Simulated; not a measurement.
# Quasiparticle gap of CsGeCl3 (R3m), part 2 of 2

Aim: the quasiparticle gap of CsGeCl3 (R3m), starting from HSE06.

HSE06, then G0W0 on it, plane waves, PAW. Known limits of the many-body steps: finite bands, screening cutoff and k mesh; no spin-orbit coupling in G0W0.

So far. Step 2 (HSE06 levels on the mesh and at listed points): Over mesh and listed points the gap is 2.852 eV, direct, at k = (0.500, 0.500, 0.500). The program's warnings for this run: stress exchange threshold loose; stress scf threshold loose.

In doubt: masses and optical values from hybrid runs of this build are listed as unsure (step 3), which bears on the screening that GW takes from such a start.

**3. G0W0 on the 4×4×4 mesh**

G0W0 replaces the xc potential by a self-energy built once from the orbitals of the start. Levels are corrected in the window of bands that the input names, at points of the mesh.

This step: G0W0 on HSE06, plane waves, PAW.

input.yaml

```yaml
crystal:
  lattice:
    - [3.8468163907, 2.2209604787, 3.1783005336]
    - [-3.8468163907, 2.2209604787, 3.1783005336]
    - [0.0, -4.4419209574, 3.1783005336]
  atoms:
    - { symbol: Cs, position: [0.99840335, 0.99840335, 0.99840335] }
    - { symbol: Ge, position: [0.51553315, 0.51553315, 0.51553315] }
    - { symbol: Cl, position: [0.49671267, 0.49671267, 0.94863817] }
    - { symbol: Cl, position: [0.49671267, 0.94863817, 0.49671267] }
    - { symbol: Cl, position: [0.94863817, 0.49671267, 0.49671267] }
kpoints:
  mp_grid: { grid: [4, 4, 4] }
hamiltonian:
  xc: hse06
scf:
  occupations: { method: fixed }
gw:
  n_empty_bands: 968
  ecut_chi: 190.0
  qp_bands: [v2, c2]
  qp_kpoints: band_edges
  screening: { model: contour_deformation }
```

Run with:

```sh
$ dft run input.yaml --threads 3 --pin off --max-ram 64512MiB --backend cuda --events-out ev --progress --plain --runs-dir out --devices 1 --max-vram 24GiB  # rebuilt from the run's record
```

Numbers of over 12 decimals in the logs are rounded to 6 here.

Log:

```text
GPUs: using 1 of 1 available (devices: 1).
[...]
GPU FFT provider: cuFFT
GPU libraries: cuBLAS 13.8.2, cuFFT 12.4.0, cuSOLVER 12.3.4
Crystal: 5 atoms, lattice volume = 162.925 Å³
Basis set: ecut = 420 eV, 3179 PW (Γ)
Bands: 27, of which v1, the nominal top of the filled ones, is band 22 counted from 1 (21 counted from 0)
Symmetry: 6 space group operations
[...]
k-points: 13 of 64 (time reversal used)
[...]
GPU buffer pool allocated for 64000 grid points (all kernels)
[...]
SCF iter   1: F=—  HF=-13211.039979 eV  |F-HF|=—  |Δ(HF+E_count)|=         —  Δρ=1.00e-3  dr2=1.88e-3  ethr=1.77e-3  ⟨swp⟩=13.0  Hψ=1735  notcnv=0
[...]
SCF iter   2: F=-13211.041305 eV  HF=-13211.041316 eV  |F-HF|=1.02e-5  |Δ(HF+E_count)|=   1.34e-3  Δρ=4.26e-4  dr2=2.85e-4  ethr=4.27e-6  ⟨swp⟩=6.9  Hψ=1456  notcnv=0  defer=7
SCF 1 stopped early in 2 iterations: F = -13211.041305 eV  dr2 = 2.85e-4
[...]
GPU FFT provider: cuFFT
GPU libraries: cuBLAS 13.8.2, cuFFT 12.4.0, cuSOLVER 12.3.4
[...]
GPU buffer pool allocated for 64000 grid points (all kernels)
[...]
Frozen-core exchange: fock
SCF iter   1: F=—  HF=-13218.834721 eV  |F-HF|=—  |Δ(HF+E_count)|=         —  Δρ=5.06e-3  dr2=2.40e-2  ethr=6.49e-6  ⟨swp⟩=8.7  Hψ=1774  notcnv=0
[...]
SCF iter   6: F=-13218.828405 eV  HF=-13218.828407 eV  |F-HF|=1.33e-6  |Δ(HF+E_count)|=   4.00e-6  Δρ=2.21e-5  dr2=3.11e-6  ethr=3.72e-8  ⟨swp⟩=3.8  Hψ=1028  notcnv=0
SCF 2 stopped early in 6 iterations: F = -13218.828405 eV  dr2 = 3.11e-6
[...]
hybrid outer 1: dexx = +1.018e-2 eV, tail = 4.12e-5 eV
GPU FFT provider: cuFFT
GPU libraries: cuBLAS 13.8.2, cuFFT 12.4.0, cuSOLVER 12.3.4
GPU buffer pool allocated for 64000 grid points (all kernels)
[...]
Frozen-core exchange: fock
SCF iter   1: F=—  HF=-13218.828374 eV  |F-HF|=—  |Δ(HF+E_count)|=         —  Δρ=2.96e-5  dr2=1.10e-6  ethr=4.68e-7  ⟨swp⟩=3.3  Hψ=880  notcnv=0
[...]
SCF iter   3: F=-13218.828375 eV  HF=-13218.828375 eV  |F-HF|=1.34e-9  |Δ(HF+E_count)|=   7.58e-8  Δρ=7.20e-6  dr2=3.70e-8  ethr=7.25e-10  ⟨swp⟩=3.0  Hψ=845  notcnv=0
SCF 3 converged in 3 iterations: F = -13218.828375 eV  dr2 = 3.70e-8
[...]
NSCF: frozen V_eff on 13 k-points
Exchange-term sweep: 0 of 13 (spin, k) points
Exchange-term sweep: 1 of 13 (spin, k) points
Exchange-term sweep: 2 of 13 (spin, k) points
Exchange-term sweep: 3 of 13 (spin, k) points
Exchange-term sweep: 4 of 13 (spin, k) points
Exchange-term sweep: 5 of 13 (spin, k) points
Exchange-term sweep: 6 of 13 (spin, k) points
Exchange-term sweep: 7 of 13 (spin, k) points
Exchange-term sweep: 8 of 13 (spin, k) points
Exchange-term sweep: 9 of 13 (spin, k) points
Exchange-term sweep: 10 of 13 (spin, k) points
Exchange-term sweep: 11 of 13 (spin, k) points
Exchange-term sweep: 12 of 13 (spin, k) points
Exchange-term sweep: 13 of 13 (spin, k) points
G₀W₀ screening: q 1/13
[... further progress lines ...]
[...]
Free energy (F): -13218.828375 eV
Frozen-core exchange: fock
[...]
Internal energy: -13218.828375 eV  (E = F + TS)
E sigma→0 (E₀):  -13218.828375 eV
Fermi energy:    3.360809 eV
[...]
--- Band table (eV; the first three rows and the last of 13) ---
  k-point 0: bands = [... 18 lower, 0.1140, 0.2557, 0.2557, 0.5564, 7.7057, 8.4577]
  k-point 1: bands = [... 18 lower, 0.0705, 0.1097, 0.2078, 0.9213, 8.2273, 8.6206]
  k-point 2: bands = [... 18 lower, 0.0065, 0.1032, 0.1372, 1.5616, 7.0877, 8.9849]
  k-point 12: bands = [... 18 lower, 0.5119, 0.5119, 0.5701, 3.3608, 6.2127, 6.2127]
  guard bands above this table: 3 of the run's 27 bands. The solve was not asked for them (output.publish_guard_bands: true or output.eigenvalues: true publishes all)
--- G₀W₀: contour deformation, 6 samples at zero and on the imaginary axis and 2 off it, 64 q-points, 968 empty bands' worth ---
  eigenvalues of the whole cell's RPA ε∞ on this k-mesh (on a slab, of 1 + 4πα/V) = 3.0320, 3.1317, 3.1317; static W/v taken at q = 0 is 0.322793
  bands read: the sum over 990 bands ends inside a degenerate multiplet in 1 slot, whose members it reads at an even weight; the widest, k=0: bands 990 to 991 (counted from 1) at 1/2 each
  gw.qp_kpoints: band_edges: 6 of 13 stored k-points solved, in 1 pass; an edge of the gap read off the rows below is read off those points alone
    valence top: of the k-points left out ik 4 came nearest to being solved in a further pass, in band 22 (counted from 1, as in the quasiparticle table): it holds the edge there only if its correction is more favourable than any solved in that band by at least 1.437 eV; those differ by 0.061 eV
    conduction bottom: of the k-points left out ik 4 came nearest to being solved in a further pass, in band 23 (counted from 1, as in the quasiparticle table): it holds the edge there only if its correction is more favourable than any solved in that band by at least 0.515 eV; those differ by 0.177 eV
    ik  band        ε_KS         Σx   Σc(E_QP)       V_xc       Z   E_QP_lin       E_QP  E_QP is
     0    21      0.2557   -20.8565     2.3997   -17.5255  0.7799    -0.6902    -0.6755  root
     0    22      0.5564   -19.9556     2.1189   -16.9532  0.7769    -0.3415    -0.3271  root
     0    23      7.7057    -3.9743    -3.2368    -7.4397  0.8558     7.9348     7.9342  root
     0    24      8.4577    -3.5201    -3.1424    -7.0207  0.8573     8.8173     8.8160  root
     6    21      0.5339   -21.0352     2.4339   -17.6580  0.7805    -0.4241    -0.4093  root
     6    22      2.5183   -18.7352     0.9323   -16.9746  0.7979     1.6816     1.6900  root
     6    23      6.6321    -8.1715    -3.5272   -12.1042  0.8194     7.0396     7.0377  root
     6    24      6.7012    -8.0340    -3.5299   -11.9566  0.8158     7.0957     7.0939  root
     8    21      0.4058   -20.8709     2.4615   -17.4580  0.7797    -0.5608    -0.5456  root
     8    22      2.2058   -18.2984     0.9720   -16.5017  0.7965     1.3723     1.3811  root
     8    23      6.6444    -8.0986    -3.5144   -12.0088  0.8179     7.0421     7.0403  root
     8    24      7.8195    -8.2633    -3.7342   -12.3994  0.8069     8.2237     8.2214  root
    10    21      0.5417   -21.0539     2.4348   -17.6761  0.7805    -0.4159    -0.4012  root
    10    22      2.7989   -18.3433     0.7673   -16.7536  0.8005     1.9688     1.9765  root
    10    23      6.4334    -8.0636    -3.4773   -11.9359  0.8213     6.8301     6.8284  root
    10    24      6.4537    -7.7888    -3.4615   -11.6294  0.8190     6.8344     6.8328  root
    11    21      0.3969   -20.8619     2.4653   -17.4447  0.7796    -0.5703    -0.5550  root
    11    22      2.2350   -18.3730     0.9730   -16.5763  0.7965     1.4026     1.4113  root
    11    23      6.6472    -8.1035    -3.5141   -12.0143  0.8178     7.0456     7.0438  root
    11    24      7.8576    -8.3822    -3.7271   -12.5130  0.8072     8.2636     8.2613  root
    12    21      0.5701   -21.0920     2.4344   -17.7150  0.7806    -0.3872    -0.3725  root
    12    22      3.3608   -18.3054     0.5889   -16.8908  0.8035     2.5280     2.5351  root
    12    23      6.2127    -7.4972    -3.4047   -11.2679  0.8222     6.5802     6.5787  root
    12    24      6.2127    -7.4972    -3.4047   -11.2679  0.8222     6.5802     6.5787  root
```

Elapsed: 2.3 min, on 1 × NVIDIA H100 80GB HBM3 (shared by 3 runs) with 3 threads of AMD EPYC 7R13 (Zen 3), shared host; peak memory 4.1 GiB.

This step gave:

- bands summed: 990
- RPA ε∞ on this mesh (eigenvalues): 3.032, 3.132, 3.132
- plane waves in the screening matrix: 961
- q-points in the mesh: 64
- G0W0 gap over the corrected points: 4.044 eV
- k of the valence top: -0.5, -0.5, -0.5
- k of the conduction bottom: -0.5, -0.5, -0.5
- starting gap on the mesh: 2.852 eV
- Z at the valence top: 0.8035
- Z at the conduction bottom: 0.8222
- least direct G0W0 gap over the corrected points: 4.044 eV

Over 6 of 13 irreducible mesh points the G0W0 gap is 4.044 eV, direct, at k = (-0.500, -0.500, -0.500). The HSE06 gap of this run on the mesh is 2.852 eV. The two states that bound the G0W0 gap lie that far apart at the start, so the correction of the gap is 4.044 − 2.852 = +1.192 eV.

Labels follow the order of the start: v1 is the top filled band, c1 the lowest empty one; levels that stay degenerate share a row, the window can cut a multiplet, doubted levels are not marked in this list, bands outside the window were not corrected, and the list may be a part of the corrected levels. The levels before and after the correction (eV, zero at the valence-band top of each column):

|  | conduction bottom | valence top |
| --- | --- | --- |
| HSE06 | 2.85 | 0.00 |
| G0W0 | 4.04 | 0.00 |

|  | level | occupation | energy (eV) |
| --- | --- | --- | --- |
| HSE06 | (-0.5 -0.5 -0.5) v2 | 2 | -2.791 |
| HSE06 | (-0.5 -0.5 -0.5) v1 | 2 | 0.000 |
| HSE06 | (-0.5 -0.5 -0.5) c1-c2 | 0 | 2.852 |
| G0W0 | (-0.5 -0.5 -0.5) v2 | 2 | -2.908 |
| G0W0 | (-0.5 -0.5 -0.5) v1 | 2 | 0.000 |
| G0W0 | (-0.5 -0.5 -0.5) c1-c2 | 0 | 4.044 |

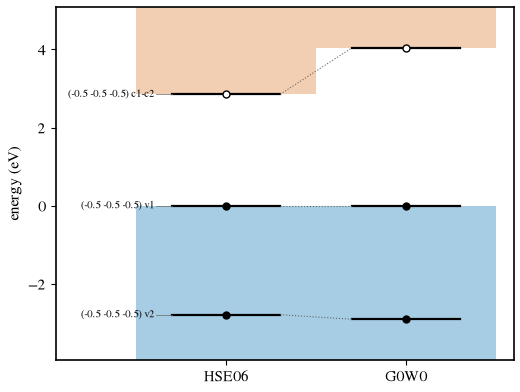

Levels before and after the correction. Shaded: valence and conduction bands. Filled marks are occupied levels, open marks empty ones.

The parts of the quasiparticle energy for the two states that bound the G0W0 gap, in eV on the run's own scale (QP = start + Σx + Σc − Vxc, with Σc at the quasiparticle energy):

| edge | k | band | start | Σx | Σc | Vxc | Z | QP |
| --- | --- | --- | --- | --- | --- | --- | --- | --- |
| valence top | (-0.500, -0.500, -0.500) | 22 | 3.361 | −18.305 | 0.589 | −16.891 | 0.803 | 2.535 |
| conduction bottom | (-0.500, -0.500, -0.500) | 23 | 6.213 | −7.497 | −3.405 | −11.268 | 0.822 | 6.579 |

For a hybrid start, Vxc holds its share of exact exchange.

**4. The runs together**

Each gap is the least one over the points named; times are wall times on shared hosts, not benchmarks. A G0W0 time includes the run's own self-consistent start. Runs with listed points see these and the mesh alone, so an edge that moves elsewhere is missed. Symmetry makes (0.500, 0.500, 0.500) and (-0.500, -0.500, -0.500) one point.

| level | mesh | files, cutoff | bands summed, screening | points | gap (eV) | valence top | conduction bottom | least direct gap (eV) | time |
| --- | --- | --- | --- | --- | --- | --- | --- | --- | --- |
| HSE06 | 4×4×4 | soft_2 PAW, 420 eV | - | mesh and listed points | 2.852 | (0.500, 0.500, 0.500) | (0.500, 0.500, 0.500) | 2.852 | 31 s |
| G0W0@HSE06 | 4×4×4 | soft_2 PAW, 420 eV | 990, 190 eV | 6 of 13 irreducible mesh points | 4.044 | (-0.500, -0.500, -0.500) | (-0.500, -0.500, -0.500) | 4.044 | 2.3 min |

**5. Summary of results**

| Property | Result |
| --- | --- |
| HSE06 gap over mesh and listed points | 2.852 eV, direct, at k = (0.500, 0.500, 0.500) |
| G0W0@HSE06 gap over 6 of 13 irreducible mesh points | 4.044 eV, direct, at k = (-0.500, -0.500, -0.500) |
| GW settings | 4×4×4 mesh, 968 empty bands, screening to 190 eV |
| known limits | finite bands, screening cutoff and k mesh; no spin-orbit coupling in G0W0 |

**Reading.** Over 6 of 13 irreducible mesh points the G0W0 gap is 4.044 eV, direct, at k = (-0.500, -0.500, -0.500). The HSE06 gap of this run on the mesh is 2.852 eV. The two states that bound the G0W0 gap lie that far apart at the start, so the correction of the gap is 4.044 − 2.852 = +1.192 eV. The valence state moves by 2.535 − 3.361 = −0.826 eV and the conduction state by 6.579 − 6.213 = +0.366 eV, on the run's own scale; how far single levels stand from their limit in bands is not shown. Both edges that HSE06 shows over mesh and listed points lie at k points where levels were corrected. Levels at other points were not corrected, so a lower G0W0 gap elsewhere in the zone is not ruled out. No second run with other bands and screening cutoff is shown, so the distance to the basis limit is not known. On another start, G0W0@PBE runs of this series (4×4×4 mesh, soft_2 PAW; not shown as steps) give 3.438 eV with 364 bands and 95 eV and 3.587 eV with 990 bands and 190 eV. G0W0 on other starts in this series, not shown as steps and not all at these settings: 3.587 eV on PBE (4×4×4, soft_2 PAW, 990 bands, 190 eV) and 3.850 eV on r2SCAN (4×4×4, soft_2 PAW, 990 bands, 190 eV). Two runs of this series at another level, not shown as steps, test spin-orbit coupling. PBE+SOC against PBE: 2.010 − 2.104 = −0.094 eV. Mesh, set of files and cutoff are the same, but the valence top lies at another k point, so this need not be the shift of one pair of states. The spin-orbit run sees mesh and listed points alone, so its gap is an upper bound: the coupling can move an edge off these points, the more so as this crystal has no centre of inversion, and the change over the zone, its sign included where it is small, is not known. What spin-orbit coupling does to the G0W0 levels was not computed, so no sum with the G0W0 gap is formed. The G0W0 runs are scalar-relativistic. No pair of G0W0 runs that differ in the mesh alone is shown (4×4×4 is a supercell whose nearest images lie 22 Å apart), so the error from the mesh is not known here. G0W0 is shown with one set of atomic data (soft_2 PAW), so the error from the files is not known here.

[Paths, hosts, dates, memory and timing lines, banners, echoed tables and standing remarks are left out of the program output.]

[Logs are printed without paths, hosts, clocks, repeated set-up lines and the standing remarks that a program may print on its own settings, such as how far it seeks lower states.]

[Runs of the session that timed out or met a known fault of the program may be left out.]

[Cells called generated may have been cut or substituted from an entry of the Crystallography Open Database or the Materials Project.]

[Hosts, paths, dates, database ids (printed as entryN), source tags and the programs' standing remarks are cut or masked in the printed files.]

[Where an RPA ε∞ is given, it is that of the G0W0 mesh and is not shown converged in it. Names of k-points follow the symmetry that the program found, which can be lower than the space group named. Band edges on a path are those of the sampled points; other points can move an edge, and change direct to indirect where valleys lie close.]

[Hybrid gaps are those of their k-mesh and are not shown converged in it.]
